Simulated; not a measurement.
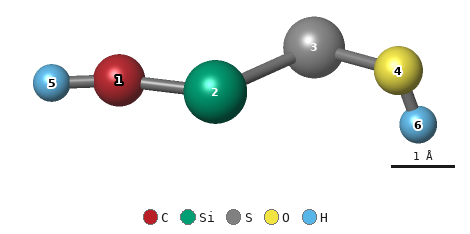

**Figure 1.** The structure (ball-and-stick view, seen at a tilt; atoms are numbered from 1 in the order of the input). Bond lengths as drawn: C–H 1.08 Å, C–Si 1.65 Å, H–O 0.96 Å, O–S 1.66 Å and S–Si 2.12 Å.

**Single-point calculation, with input and output: CH$_{2}$OSSi**

The run: single-point calculation of CH$_{2}$OSSi, SMILES C#[Si]SO. Method and program: RKS wB97M-V/def2-TZVPP.

The geometry is a minimum found at another level. The geometry comes from this level: PBE0-D4/def2-TZVP.

The input:
```yaml
crystal:
  periodic: [false, false, false]
  atoms:
    - {symbol: C, position_ang: [0.564520, -0.251508, -2.043549]}
    - {symbol: Si, position_ang: [0.641076, 0.225013, -0.466411]}
    - {symbol: S, position_ang: [-0.772389, -0.630965, 0.867060]}
    - {symbol: O, position_ang: [-0.374089, 0.092222, 2.310770]}
    - {symbol: H, position_ang: [0.873076, -0.307029, -3.074597]}
    - {symbol: H, position_ang: [-0.932195, 0.872267, 2.406727]}
basis:
  gaussian: {orbitals: def2-TZVPP}
hamiltonian: {xc: {name: wB97M-V}}
```

Run as:
```bash
dft run in.yaml --threads 2 --pin off --events-out ev --progress --plain --max-ram 4352MiB
```

Output:
```
Functional definition: wB97M-V
  name "wB97M-V"
  cite "Mardirossian & Head-Gordon, J. Chem. Phys. 144, 214110 (2016) doi:10.1063/1.4952647"
  cite "Becke, J. Chem. Phys. 107, 8554 (1997) doi:10.1063/1.475007"
  cite "Vydrov & Van Voorhis, J. Chem. Phys. 133, 244103 (2010) doi:10.1063/1.3521275"
  # Of w^i u^j: cxij and so on, Table III.
  parameter omega = 0.3/bohr
  parameter cx = 0.15
  parameter cx01 = 1.007
  parameter cx10 = 0.259
  parameter css00 = 0.443
  parameter css04 = -1.437
  parameter css10 = -4.535
  parameter css20 = -3.390
  parameter css43 = 4.278
  parameter cos00 = 1.000
  parameter cos10 = 1.358
  parameter cos20 = 2.924
  parameter cos21 = -8.812
  parameter cos60 = -1.390
  parameter cos61 = 9.142
  parameter b = 6.0
  parameter c = 0.01
  gx(w, u) = 1 - cx + cx01*u + cx10*w
  gss(w, u) = css00 + css04*u^4 + css10*w + css20*w^2 + css43*w^4*u^3
  gos(w, u) = cos00 + cos10*w + (cos20 + cos21*u)*w^2 + (cos60 + cos61*u)*w^6
  exchange = spin_sum(e_x_unif_sr(omega)*gx(b97_w, b97_u_x)) + cx*exact_x_sr(omega) + exact_x_lr(omega)
  correlation = spin_sum(e_c_pw_mod_same_spin*gss(b97_w, b97_u_same))
      + integral(e_c_pw_mod_opposite_spin*gos(b97_w_opposite, b97_u_opposite)) + vv10(b, c)
1031 factors; their error is unknown
205 factors; integrals over basis functions are off by at most 9.5e-6 eV
mean field evaluation 1: about -21814.9887 eV, gradient 6.5e1 eV
mean field evaluation 2: about -21801.0071 eV, gradient 9.0e1 eV
mean field evaluation 4: about -21825.0298 eV, gradient 8.2e0 eV
mean field evaluation 8: about -21825.2072 eV, gradient 1.3e-1 eV
mean field evaluation 16: about -21825.2192 eV, gradient 9.7e-4 eV
mean field -21825.21920130 eV, -802.0620119828 hartree, gradient 7.3e-5 eV, S^2 0.000000; 0 other end points of the search recorded, 0 dependent functions left out
reference -21825.21924223 eV, -802.0620134869 hartree; 23, 23 occupied and 151, 151 virtual orbitals, 1031 factors
Total energy: -21825.21924223 eV, -802.0620134869 hartree
```

Summary:

| quantity | value |
| --- | --- |
| outcome | converged |
| total energy | −21825.2192 eV |
| SCF solution under orbital rotations | stable |
| hardware | 2 threads of Arm Neoverse V2, 23 GiB of memory available, shared host |
| wall time | 7 s (CPU time 13 s) |
| peak memory | 0.44 GiB |
